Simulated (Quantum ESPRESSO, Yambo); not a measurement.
**CsI (Pm-3m): G0W0 in Yambo against the bands**

Wanted: the cheapest bands that holds the gap of CsI (Pm-3m).

Main program and level: Yambo 5.3.0; PBE and many-body steps on it, plane waves.

### 1. Set-up

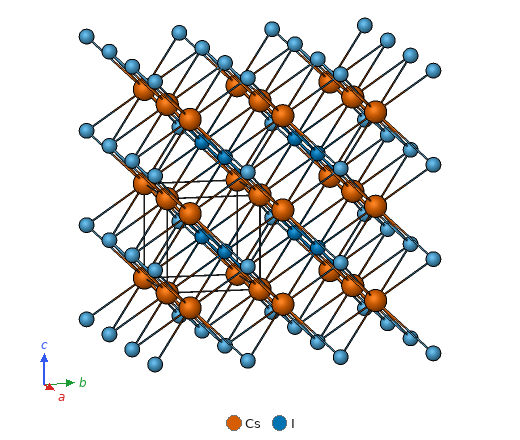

The cell as given, slightly off an axis (caesium orange, iodine blue). 2×2×2 cells are drawn. Some periodic images of atoms are drawn too.

As a file:

```cif
data_structure
_symmetry_space_group_name_H-M 'Pm-3m'
_symmetry_Int_Tables_number 221
_cell_length_a 4.5667
_cell_length_b 4.5667
_cell_length_c 4.5667
_cell_angle_alpha 90.000
_cell_angle_beta 90.000
_cell_angle_gamma 90.000
_cell_volume 95.24
loop_
_atom_site_label
_atom_site_type_symbol
_atom_site_symmetry_multiplicity
_atom_site_Wyckoff_symbol
_atom_site_fract_x
_atom_site_fract_y
_atom_site_fract_z
_atom_site_occupancy
Cs1 Cs 1 a 0.00000 0.00000 0.00000 1
I1 I 1 b 0.50000 0.50000 0.50000 1
```

The cell and positions come from the Crystallography Open Database and are kept as given unless a step says otherwise. Spin-orbit coupling is left out unless a step names it.

### 2. 40 bands

This step: Yambo 5.3.0; G0W0 on PBE, plane waves, norm-conserving pseudopotentials.

G0W0 replaces the xc potential by the self-energy, built once from these orbitals. Only a window of levels is corrected, while the sums run over the empty bands that the input names.

gw1.in

```
HF_and_locXC
gw0
dyson
ppa
em1d
rim_cut
RandQpts= 1000000
RandGvec= 1 RL
EXXRLvcs= 76 Ry
VXCRLvcs= 304 Ry
Chimod= "HARTREE"
% BndsRnXp
 1 | 40 |
%
NGsBlkXp= 11 Ry
% LongDrXp
 1 | 1 | 1 |
%
% GbndRnge
 1 | 40 |
%
DysSolver= "n"
ExtendOut
PPAPntXp= 27.21138 eV
% QPkrange
 6 | 6 | 16 | 19 |
 1 | 1 | 16 | 19 |
%
```

Started as:

```console
OMP_NUM_THREADS=1 mpirun -n 8 yambo -F gw1.in -J gw1 -C gw1 > gw1.log
```

Output:

```text
 Yambo, version 5.3.0

 [02] CORE Variables Setup
 =========================

  [... cell, symmetries and grids as in the set-up ...]

  [02.05] Energies & Occupations
  ==============================

  [X] === General ===
  [X] Electronic Temperature                        :  0.000000  0.000000 [eV K]
  [X] Bosonic    Temperature                        :  0.000000  0.000000 [eV K]
  [X] Finite Temperature mode                       : no
  [X] El. density                                   :  0.35700E+24 [cm-3]
  [X] Fermi Level                                   :  4.500340 [eV]

  [X] === Gaps and Widths ===
  [X] Conduction Band Min                           :  3.887359 [eV]
  [X] Valence Band Max                              :  0.000000 [eV]
  [X] Filled Bands                                  :  17
  [X] Empty Bands                                   :    18   414
  [X] Direct Gap                                    :  3.972813 [eV]
  [X] Direct Gap localized at k                     :  1
  [X] Indirect Gap                                  :  3.887359 [eV]
  [X] Indirect Gap between kpts                     :   6   1
  [X] Last valence band width                       :  1.295029 [eV]
  [X] 1st conduction band width                     :  3.311567 [eV]

 [03] Transferred momenta grid and indexing
 ==========================================

 IBZ Q-points                                      :  10
 BZ  Q-points                                      :   64

 K/Q-points units:
 rlu = crystal or reduced units; cc = cartesian coordinates; iku = interal k-units

 Q [ 1]         [rlu]:  0.000000  0.000000  0.000000
 Q [ 2]         [rlu]:  0.000000  0.000000  0.250000
 Q [ 3]         [rlu]:  0.000000  0.000000 -0.500000
 Q [ 4]         [rlu]:  0.000000  0.250000  0.250000
 Q [ 5]         [rlu]:  0.000000  0.250000 -0.500000
 Q [ 6]         [rlu]:  0.000000 -0.500000 -0.500000
 Q [ 7]         [rlu]:  0.250000  0.250000  0.250000
 Q [ 8]         [rlu]:  0.250000  0.250000 -0.500000
 Q [ 9]         [rlu]:  0.250000 -0.500000 -0.500000
 Q [10]         [rlu]: -0.500000 -0.500000 -0.500000

 [04] Coloumb potential Random Integration (RIM)
 ===============================================

  [04.01] RIM initialization
  ==========================

  * Diagonal components only detected *

  8 x (sBL volume)        :  0.048244 [a.u.]
  sBZ random points       :  1000000
  Points outside the sBZ  :   7992674
  RL volume               :  0.385954 [a.u.]
  Integrated volume       :  0.386308 [a.u.]

  [04.02] RIM integrals
  =====================

  Gamma point sphere radius             :  0.066034 [a.u.]
  Points outside the sphere             :   799758
  [Int_sBZ(q=0) 1/q^2]*(Vol_sBZ)^(-1/3) =:  7.677921
                                 should be <:  7.795600

  Summary of Coulomb integrals for non-metallic bands |Q|[au] RIM/Bare

  Q [1] 0.100000E-4 0.984904 * Q [2] 0.182020 1.050352
  Q [4] 0.257415 1.048056 * Q [7] 0.315267 1.034451
  Q [3] 0.364040 1.019613 * Q [5] 0.407009 1.017752
  Q [8] 0.445856 1.015471 * Q [6] 0.514830 1.012155
  Q [9] 0.546059 1.010963 * Q [10] 0.630535 1.008585

 [WARNING] [Xp] User bands 1-40 break level degeneracy

 [05] Dipoles
 ============

  [05.01] Setup: observables and procedures
  =========================================

  [WARNING] [x,Vnl] slows the Dipoles computation. To neglect it rename the ns.kb_pp file

 [06] Dynamic Dielectric Matrix (PPA)
 ====================================

 [SLK-Inversion]  Pools        :  2
 [SLK-Inversion]  BLACS grid   :  2  2

 [WR./gw1//ndb.pp]---------------------------------------------------------------
  Brillouin Zone Q/K grids (IBZ/BZ)                :   10   64   10   64
  RL vectors                                       :   8829 [WF]
  Coulomb cutoff potential                         : none
  Electronic Temperature                           :  0.000000 [K]
  Bosonic    Temperature                           :  0.000000 [K]
  PPA    diel. fun.  energies                      : Perdew, Burke & Ernzerhof(X)+Perdew, Burke & Ernzerhof(C)
  wavefunctions                                    : Perdew, Burke & Ernzerhof(X)+Perdew, Burke & Ernzerhof(C)
  Global Gauge                                     : length
  X matrix size                                    :   437
  X band range                                     :    1   40
  X e/h energy range                               : -1.000000 -1.000000 [eV]
  X Time ordering                                  : R
  X Hxc Kernel                                     : HARTREE
  X Drude frequency                                :  0.000000  0.000000
  X poles                                          :  100.0000 [o/o]
  RL vectors in the sum                            :   8829
  [r,Vnl] included                                 : yes
  Field direction                                  :  0.577350E-5  0.577350E-5  0.577350E-5
  BZ energy Double Grid                            : no
  BZ energy DbGd points                            : 0
  BZ Q point size factor                           : -1.000000
  X Optical Averaged directions                    : none

 [07] Local Exchange-Correlation + Non-Local Fock
 ================================================

 [VXC] Plane waves :   57555
 [EXS] Plane waves :   7153

 QP @ state[ 1 ] K range:  1  1
 QP @ state[ 1 ] b range:  16  19
 QP @ state[ 2 ] K range:   6   6
 QP @ state[ 2 ] b range:  16  19

 [xc] Functional : Perdew, Burke & Ernzerhof(X)+Perdew, Burke & Ernzerhof(C)
 [xc] LIBXC used to calculate xc functional
  PP Number of Atomic Species                      :  2
  NLCC RL compoments                               :   57555
  PP Number of Atomic Species                      :  2
  NLCC RL compoments                               :   57555

 [xc] E_xc :  -25.08192 [Ha]
      E_xc :  -50.16385 [Ry]

  Local XC kind (lXC) : Perdew, Burke & Ernzerhof(X)+Perdew, Burke & Ernzerhof(C)
  Non-Local XC kind (nlXC) : Hartree-Fock

  Corrections @ K [1] :  [eV]
 <16|nlXC|16> = -16.09349 -0.11840E-16 <16|lXC|16> = -13.12567 -0.94408E-16
 <17|nlXC|17> = -16.09340 -0.58226E-18 <17|lXC|17> = -13.12567 -0.28028E-16
 <18|nlXC|18> = -3.927436 -0.24978E-17 <18|lXC|18> = -7.598691  0.37763E-15
 <19|nlXC|19> = -3.361523  0.12848E-17 <19|lXC|19> = -7.045202 -0.64906E-16

  Corrections @ K [6] :  [eV]
 <16|nlXC|16> = -15.58550 -0.59823E-17 <16|lXC|16> = -12.30860  0.18882E-15
 <17|nlXC|17> = -16.17147  0.47049E-17 <17|lXC|17> = -13.22670 -0.94408E-16
 <18|nlXC|18> = -3.298994 -0.60863E-18 <18|lXC|18> = -6.996225  0.43964E-21
 <19|nlXC|19> = -4.113268 -0.15259E-17 <19|lXC|19> = -7.987631 -0.47204E-16

 [08] Dyson equation: Newton solver
 ==================================

  [08.01] G0W0 (W PPA)
  ====================

  [  GW  ] Bands range     :    1   40
  [GW/PPA] G damping       :  0.100000 [eV]

  QP @ state[ 1 ] K range:  1  1
  QP @ state[ 1 ] b range:  16  19
  QP @ state[ 2 ] K range:   6   6
  QP @ state[ 2 ] b range:  16  19

   Sc/G bands                                       :    1   40
   Sc/G damping                                     :  0.100000 ev
   Sc bands terminator                              : no
   Sx RL components                                 :   7153

   QP @ state[ 1 ] K range                          :  1  1
   QP @ state[ 1 ] b range                          :  16  19
   QP @ state[ 2 ] K range                          :   6   6
   QP @ state[ 2 ] b range                          :  16  19
   GF energies kind                                 : Perdew, Burke & Ernzerhof(X)+Perdew, Burke & Ernzerhof(C)
   GF WF`s kind                                     : Perdew, Burke & Ernzerhof(X)+Perdew, Burke & Ernzerhof(C)
   Xs energies kind                                 : Perdew, Burke & Ernzerhof(X)+Perdew, Burke & Ernzerhof(C)
   Xs WF`s kind                                     : Perdew, Burke & Ernzerhof(X)+Perdew, Burke & Ernzerhof(C)

 [11] Game Over & Game summary
```

It took 77 s on 8 MPI ranks of Arm Neoverse V1, shared host; peak memory 3.8 GiB; 8.9 min of CPU time.

Numbers from this step:

* G0W0 gap on the points computed: 5.516 eV
* starting gap on the mesh: 3.887 eV
* k of the valence top: 0, -0.5, -0.5
* k of the conduction bottom: 0, 0, 0
* least direct G0W0 gap on the computed points: 5.624 eV
* Z at the valence top: 0.8306
* Z at the conduction bottom: 0.8647

The gap on the mesh goes from 3.89 eV to 5.52 eV, a correction of +1.63 eV.

### 3. 66 bands

gw2.in, as its differences from gw1.in of step 2:

```diff
@@ -12,3 +12,3 @@
 % BndsRnXp
- 1 | 40 |
+ 1 | 66 |
 %
@@ -19,3 +19,3 @@
 % GbndRnge
- 1 | 40 |
+ 1 | 66 |
 %
```

Started as:

```console
OMP_NUM_THREADS=1 mpirun -n 8 yambo -F gw2.in -J gw2 -C gw2 > gw2.log
```

Output:

```text
 Yambo, version 5.3.0

 [02] CORE Variables Setup
 =========================

  [... cell, symmetries and grids as in the set-up ...]

  [02.05] Energies & Occupations
  ==============================

  [X] === General ===
  [X] Electronic Temperature                        :  0.000000  0.000000 [eV K]
  [X] Bosonic    Temperature                        :  0.000000  0.000000 [eV K]
  [X] Finite Temperature mode                       : no
  [X] El. density                                   :  0.35700E+24 [cm-3]
  [X] Fermi Level                                   :  4.500340 [eV]

  [X] === Gaps and Widths ===
  [X] Conduction Band Min                           :  3.887359 [eV]
  [X] Valence Band Max                              :  0.000000 [eV]
  [X] Filled Bands                                  :  17
  [X] Empty Bands                                   :    18   414
  [X] Direct Gap                                    :  3.972813 [eV]
  [X] Direct Gap localized at k                     :  1
  [X] Indirect Gap                                  :  3.887359 [eV]
  [X] Indirect Gap between kpts                     :   6   1
  [X] Last valence band width                       :  1.295029 [eV]
  [X] 1st conduction band width                     :  3.311567 [eV]

 [03] Transferred momenta grid and indexing
 ==========================================

 IBZ Q-points                                      :  10
 BZ  Q-points                                      :   64

 K/Q-points units:
 rlu = crystal or reduced units; cc = cartesian coordinates; iku = interal k-units

 Q [ 1]         [rlu]:  0.000000  0.000000  0.000000
 Q [ 2]         [rlu]:  0.000000  0.000000  0.250000
 Q [ 3]         [rlu]:  0.000000  0.000000 -0.500000
[...]
NLCC RL compoments                               :   57555
  PP Number of Atomic Species                      :  2
  NLCC RL compoments                               :   57555

 [xc] E_xc :  -25.08192 [Ha]
      E_xc :  -50.16385 [Ry]

  Local XC kind (lXC) : Perdew, Burke & Ernzerhof(X)+Perdew, Burke & Ernzerhof(C)
  Non-Local XC kind (nlXC) : Hartree-Fock

  Corrections @ K [1] :  [eV]
 <16|nlXC|16> = -16.09349 -0.11840E-16 <16|lXC|16> = -13.12567 -0.94408E-16
 <17|nlXC|17> = -16.09340 -0.58226E-18 <17|lXC|17> = -13.12567 -0.28028E-16
 <18|nlXC|18> = -3.927436 -0.24978E-17 <18|lXC|18> = -7.598691  0.37763E-15
[...]
Corrections @ K [6] :  [eV]
[...]
<18|nlXC|18> = -3.298994 -0.60863E-18 <18|lXC|18> = -6.996225  0.43964E-21
 <19|nlXC|19> = -4.113268 -0.15259E-17 <19|lXC|19> = -7.987631 -0.47204E-16

 [08] Dyson equation: Newton solver
 ==================================

  [08.01] G0W0 (W PPA)
  ====================

  [  GW  ] Bands range     :    1   66
  [GW/PPA] G damping       :  0.100000 [eV]

  QP @ state[ 1 ] K range:  1  1
  QP @ state[ 1 ] b range:  16  19
  QP @ state[ 2 ] K range:   6   6
  QP @ state[ 2 ] b range:  16  19

   Sc/G bands                                       :    1   66
   Sc/G damping                                     :  0.100000 ev
   Sc bands terminator                              : no
   Sx RL components                                 :   7153

   QP @ state[ 1 ] K range                          :  1  1
   QP @ state[ 1 ] b range                          :  16  19
   QP @ state[ 2 ] K range                          :   6   6
   QP @ state[ 2 ] b range                          :  16  19
   GF energies kind                                 : Perdew, Burke & Ernzerhof(X)+Perdew, Burke & Ernzerhof(C)
   GF WF`s kind                                     : Perdew, Burke & Ernzerhof(X)+Perdew, Burke & Ernzerhof(C)
   Xs energies kind                                 : Perdew, Burke & Ernzerhof(X)+Perdew, Burke & Ernzerhof(C)
   Xs WF`s kind                                     : Perdew, Burke & Ernzerhof(X)+Perdew, Burke & Ernzerhof(C)

 [11] Game Over & Game summary
```

Wall time 2.1 min (8 MPI ranks); peak memory 3.8 GiB.

This step gave:

```yaml
g0w0_gap_on_the_points_computed: 5.508 eV
starting_gap_on_the_mesh: 3.887 eV
k_of_the_valence_top: 0, -0.5, -0.5
k_of_the_conduction_bottom: 0, 0, 0
least_direct_g0w0_gap_on_the_computed_points: 5.613 eV
z_at_the_valence_top: 0.8208
z_at_the_conduction_bottom: 0.8595
```

Against the run before, the gap moves by −0.008 eV.

### 4. 117 bands

gw3.in, as its differences from gw2.in of step 3:

```diff
@@ -12,3 +12,3 @@
 % BndsRnXp
- 1 | 66 |
+ 1 | 117 |
 %
@@ -19,3 +19,3 @@
 % GbndRnge
- 1 | 66 |
+ 1 | 117 |
 %
```

Started as:

```console
OMP_NUM_THREADS=1 mpirun -n 8 yambo -F gw3.in -J gw3 -C gw3 > gw3.log
```

Output:

```text
 Yambo, version 5.3.0

 [02] CORE Variables Setup
 =========================

  [... cell, symmetries and grids as in the set-up ...]

  [02.05] Energies & Occupations
  ==============================

  [X] === General ===
  [X] Electronic Temperature                        :  0.000000  0.000000 [eV K]
  [X] Bosonic    Temperature                        :  0.000000  0.000000 [eV K]
  [X] Finite Temperature mode                       : no
  [X] El. density                                   :  0.35700E+24 [cm-3]
[...]
QP @ state[ 1 ] b range                          :  16  19
   QP @ state[ 2 ] K range                          :   6   6
   QP @ state[ 2 ] b range                          :  16  19
   GF energies kind                                 : Perdew, Burke & Ernzerhof(X)+Perdew, Burke & Ernzerhof(C)
   GF WF`s kind                                     : Perdew, Burke & Ernzerhof(X)+Perdew, Burke & Ernzerhof(C)
   Xs energies kind                                 : Perdew, Burke & Ernzerhof(X)+Perdew, Burke & Ernzerhof(C)
   Xs WF`s kind                                     : Perdew, Burke & Ernzerhof(X)+Perdew, Burke & Ernzerhof(C)

 [11] Game Over & Game summary
```

Run time: 3 min. Hardware: 8 MPI ranks; peak memory 3.7 GiB.

This step gave:

```
G0W0 gap on the points computed              : 5.587 eV
starting gap on the mesh                     : 3.887 eV
k of the valence top                         : 0, -0.5, -0.5
k of the conduction bottom                   : 0, 0, 0
least direct G0W0 gap on the computed points : 5.688 eV
```

Against the run before, the gap moves by +0.079 eV.

(Continued in part 2 of 2.)

[Paths, hosts, dates, memory and timing lines, banners, echoed tables and standing remarks are left out of the program output.]

[Logs are printed without paths, hosts, clocks, repeated set-up lines and the standing remarks that a program may print on its own settings, such as how far it seeks lower states.]

[Runs of the session that timed out or met a known fault of the program may be left out.]

[Hosts, paths, dates, database ids (printed as entryN), source tags and the programs' standing remarks are cut or masked in the printed files.]

[This study's Quantum ESPRESSO runs used version 7.5.]
